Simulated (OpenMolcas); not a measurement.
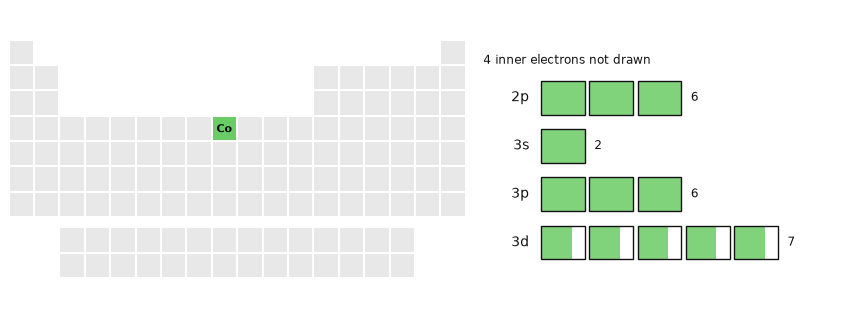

Left, the place of cobalt in the periodic table; right, the outer shells of the leading configuration of the lowest level: a box for each of the 2l + 1 orbitals, shaded by the share of the shell that is filled, with the electron count at the right.

# Run report: Co²⁺, multiconfigurational calculation (part 1 of 2)

Co²⁺, among 3 point charges of −1 e at 1.87 Å, trigonal planar (D3h), whose field is part of the energies. Computed at this level: state-averaged CASSCF, active space 7 electrons in the shell 3d, basis ANO-RCC-VDZP, DKH2 scalar Hamiltonian, spin-orbit coupling by RASSI with atomic mean-field integrals (OpenMolcas).

## Results in brief

- outcome: converged
- energy of the lowest spin-free term: −1392.72355 hartree
- energy of the lowest spin-orbit level: −1392.72603 hartree
- largest spread among components of a term: 0.0 cm⁻¹
- hardware: 1 thread of Arm Neoverse V1, 24 GiB of memory available, shared host
- wall time: 11 s

## Notes

Without dynamic correlation the splittings between terms come out too large, often by 20 to 50 %. Caveats: point charges lack covalency, field too small at true ligand charges; small active space favours high spin, ground spin may be wrong.

## The input
```
&GATEWAY
Coord
1

Co 0.0 0.0 0.0
Basis=ANO-RCC-VDZP
Group=NoSym
NoMove
AngMom=0.0 0.0 0.0
AMFI
XField
3 Angstrom 0
1.870000 0.000000 0.000000 -1.000000
-0.935000 1.619468 0.000000 -1.000000
-0.935000 -1.619468 0.000000 -1.000000
&SEWARD
&RASSCF
FileOrb=start.orb
Symmetry=1
Spin=4
nActEl=7 0 0
Inactive=9
Ras2=5
CIRoot=10 10 1
SDav=10
CIMx=300
Iter=120 100
PrWF=0.3
OrbListing=Nothing
MaxOrb=0
>>> COPY $Project.JobIph JOB001
&RASSCF
FileOrb=start.orb
Symmetry=1
Spin=2
nActEl=7 0 0
Inactive=9
Ras2=5
CIRoot=40 40 1
SDav=40
CIMx=300
Iter=120 100
PrWF=0.3
OrbListing=Nothing
MaxOrb=0
>>> COPY $Project.JobIph JOB002
&RASSI
NrOfJobIphs=2 10 40
1 2 3 4 5 6 7 8 9 10
1 2 3 4 5 6 7 8 9 10 11 12 13 14 15 16 17 18 19 20 21 22 23 24 25 26 27
28 29 30 31 32 33 34 35 36 37 38 39 40
IphNames
JOB001
JOB002
EJob
SpinOrbit
DIPRint=1.0
SOCoupling=1000.0
Subsets=2
Property=9
'ANGMOM' 1 'ANGMOM' 2 'ANGMOM' 3 'MLTPL  1' 1 'MLTPL  1' 2 'MLTPL  1' 3
'AMFI' 1 'AMFI' 2 'AMFI' 3
SOProperty=3
'ANGMOM' 1 'ANGMOM' 2 'ANGMOM' 3
```

The file start.orb holds starting orbitals from an earlier step. A driver script formed the levels outside the program, from RASSI's spin-orbit matrix and the active-space energies, averaged over the components of each term or state.

Launched with:
```bash
OMP_NUM_THREADS=1 MOLCAS_MEM=1689 MOLCAS_PROJECT=a pymolcas a.inp > a.log  # once for each step of the input, in one work folder
```

## Output (extracts)
```
--- SEWARD ---
Basis set label: CO.ANO-RCC...5S4P2D1F.

      Electronic valence basis set:
      ------------------
      Associated Effective Charge  27.000000 au
      Associated Actual Charge     27.000000 au
      Nuclear Model: Point charge

      Shell  nPrim  nBasis  Cartesian Spherical Contaminant
         s      21       5        X
         p      15       4        X
         d      10       2                 X
         f       6       1                 X
                  Relativistic Douglas-Kroll-Hess integrals:
                    - DKH order of Hamiltonian: 2
                    - DKH order of Properties : 0
                  Atomic mean-field integrals
--- RASSCF ---
Wave function specifications:
      -----------------------------

      Number of closed shell electrons          18
      Number of electrons in active shells       7
      Max number of holes in RAS1 space          0
      Max nr of electrons in RAS3 space          0
      Number of inactive orbitals                9
      Number of active orbitals                  5
      Number of secondary orbitals              20
      Spin quantum number                      1.5
      State symmetry                             1
Orbital specifications:
      -----------------------

      Symmetry species                           1
                                                 a
      Frozen orbitals                            0
      Inactive orbitals                          9
      Active orbitals                            5
      RAS1 orbitals                              0
      RAS2 orbitals                              5
      RAS3 orbitals                              0
      Secondary orbitals                        20
      Deleted orbitals                           0
      Number of basis functions                 34
      Number of CSFs                            10
      Number of root(s) required                10
      Iter CI   SX   CI       RASSCF       Energy    max ROT     max BLB   max BLB  Level Ln srch  Step   QN
          iter iter root      energy       change     param      element    value   shift minimum  type update
 Nr of preliminary CI iterations:   1
      Total energies have been shifted. Add                -1000.00 au
        1   1    7    0  -392.62407243    0.00E+00  -9.27E-02   14  27 1  2.41E-01*  0.00   0.00    SX    NO
        2   1    7    0  -392.65031006   -2.62E-02* -6.46E-02    9  22 1  2.32E-01*  0.17   0.00    SX    NO
        3   1    7    0  -392.66474936   -1.44E-02* -5.42E-02    7  20 1 -1.71E-01*  0.00   0.00    SX    NO
        4   1    8    0  -392.66901751   -4.27E-03* -4.80E-02    9  22 1  1.51E-01*  0.14   0.00    SX    NO
        5   1    7    0  -392.67452362   -5.51E-03* -1.99E-02    7  20 1 -1.31E-01*  0.00   0.54    LS   YES
        6   1    7    0  -392.68808828   -1.36E-02* -1.98E-03    7  20 1 -1.35E-02*  0.04   1.10    QN   YES
        7   1    5    0  -392.68821122   -1.23E-04*  7.39E-04   12  15 1 -5.25E-04*  0.04   1.01    QN   YES
        8   1    5    0  -392.68821200   -7.81E-07*  2.80E-04   12  15 1 -1.43E-04*  0.04   1.38    QN   YES
        9   1    4    0  -392.68821207   -6.98E-08* -4.35E-06    9  22 1  1.17E-05   0.04   1.01    QN   YES
       10   1    3    0  -392.68821207   -1.83E-10   1.26E-06   11  24 1  2.15E-06   0.04   1.23    QN   YES
      Convergence after 10 iterations
       11   1    3    0  -392.68821207   -1.21E-11   1.26E-06    9  22 1 -3.57E-07   0.04   1.23    QN   YES
      Natural orbitals and occupation numbers for root  1
      sym 1:   1.089391   1.910609   1.000000   1.910609   1.089391
      Natural orbitals and occupation numbers for root  2
      sym 1:   1.215026   1.215026   1.000000   1.784974   1.784974
      Natural orbitals and occupation numbers for root  3
      sym 1:   1.215026   1.784974   1.784974   1.215026   1.000000
::    RASSCF root number  1 Total energy:  -1392.72355365
::    RASSCF root number  2 Total energy:  -1392.72035749
::    RASSCF root number  3 Total energy:  -1392.72035748
::    RASSCF root number  4 Total energy:  -1392.71181840
::    RASSCF root number  5 Total energy:  -1392.71181839
::    RASSCF root number  6 Total energy:  -1392.70692993
::    RASSCF root number  7 Total energy:  -1392.70691802
::    RASSCF root number  8 Total energy:  -1392.63756273
::    RASSCF root number  9 Total energy:  -1392.63756273
::    RASSCF root number 10 Total energy:  -1392.60524184
--- RASSCF ---
Wave function specifications:
      -----------------------------

      Number of closed shell electrons          18
      Number of electrons in active shells       7
      Max number of holes in RAS1 space          0
      Max nr of electrons in RAS3 space          0
      Number of inactive orbitals                9
      Number of active orbitals                  5
      Number of secondary orbitals              20
      Spin quantum number                      0.5
      State symmetry                             1
Orbital specifications:
      -----------------------

      Symmetry species                           1
                                                 a
      Frozen orbitals                            0
      Inactive orbitals                          9
      Active orbitals                            5
      RAS1 orbitals                              0
      RAS2 orbitals                              5
      RAS3 orbitals                              0
      Secondary orbitals                        20
      Deleted orbitals                           0
      Number of basis functions                 34
      Number of CSFs                            40
      Number of root(s) required                40
      Iter CI   SX   CI       RASSCF       Energy    max ROT     max BLB   max BLB  Level Ln srch  Step   QN
          iter iter root      energy       change     param      element    value   shift minimum  type update
 Nr of preliminary CI iterations:   1
      Total energies have been shifted. Add                -1000.00 au
        1   1    6    0  -392.56699587    0.00E+00   6.58E-03   12  25 1 -1.49E-02*  0.04   0.00    SX    NO
        2   1    7    0  -392.56715791   -1.62E-04* -5.10E-03    8  21 1 -1.79E-02*  0.02   0.00    SX    NO
        3   1    7    0  -392.56717556   -1.76E-05* -5.11E-03    8  21 1  1.44E-02*  0.04   0.00    SX    NO
        4   1    7    0  -392.56719258   -1.70E-05* -4.86E-03    9  20 1 -1.43E-02*  0.02   0.00    SX    NO
        5   1    7    0  -392.56720393   -1.14E-05* -2.36E-03    8  21 1  1.36E-02*  0.03   0.51    LS   YES
        6   1    5    0  -392.56736523   -1.61E-04*  5.57E-05   12  25 1 -1.33E-04*  0.03   1.01    QN   YES
        7   1    4    0  -392.56736526   -2.47E-08*  1.31E-05    8  21 1 -1.31E-05   0.03   1.04    QN   YES
        8   1    3    0  -392.56736526   -3.06E-10   4.50E-06    9  20 1 -2.91E-06   0.03   1.29    QN   YES
      Convergence after  8 iterations
        9   1    3    0  -392.56736526   -2.07E-11   4.50E-06    7  22 1  3.77E-07   0.03   1.29    QN   YES
      Natural orbitals and occupation numbers for root  1
      sym 1:   1.155586   1.688949   1.311179   1.688690   1.155596
      Natural orbitals and occupation numbers for root  2
      sym 1:   1.155596   1.688690   1.311179   1.688949   1.155586
      Natural orbitals and occupation numbers for root  3
      sym 1:   1.252736   1.500000   1.494529   1.500000   1.252735
::    RASSCF root number  1 Total energy:  -1392.63689724
::    RASSCF root number  2 Total energy:  -1392.63689724
::    RASSCF root number  3 Total energy:  -1392.63350726
::    RASSCF root number  4 Total energy:  -1392.63342803
::    RASSCF root number  5 Total energy:  -1392.63002369
::    RASSCF root number  6 Total energy:  -1392.63002369
::    RASSCF root number  7 Total energy:  -1392.62741644
::    RASSCF root number  8 Total energy:  -1392.62741644
::    RASSCF root number  9 Total energy:  -1392.62700235
::    RASSCF root number 10 Total energy:  -1392.62195835
::    RASSCF root number 11 Total energy:  -1392.62195835
::    RASSCF root number 12 Total energy:  -1392.61056973
::    RASSCF root number 13 Total energy:  -1392.61056973
::    RASSCF root number 14 Total energy:  -1392.60849363
::    RASSCF root number 15 Total energy:  -1392.60774319
::    RASSCF root number 16 Total energy:  -1392.60774319
::    RASSCF root number 17 Total energy:  -1392.59975650
::    RASSCF root number 18 Total energy:  -1392.59970525
::    RASSCF root number 19 Total energy:  -1392.59780858
::    RASSCF root number 20 Total energy:  -1392.59491499
::    RASSCF root number 21 Total energy:  -1392.59491499
::    RASSCF root number 22 Total energy:  -1392.59126551
::    RASSCF root number 23 Total energy:  -1392.59126551
::    RASSCF root number 24 Total energy:  -1392.59001771
::    RASSCF root number 25 Total energy:  -1392.58823671
::    RASSCF root number 26 Total energy:  -1392.58823671
::    RASSCF root number 27 Total energy:  -1392.58502093
::    RASSCF root number 28 Total energy:  -1392.58502093
::    RASSCF root number 29 Total energy:  -1392.52298330
::    RASSCF root number 30 Total energy:  -1392.52287337
```

(Continued in part 2.)
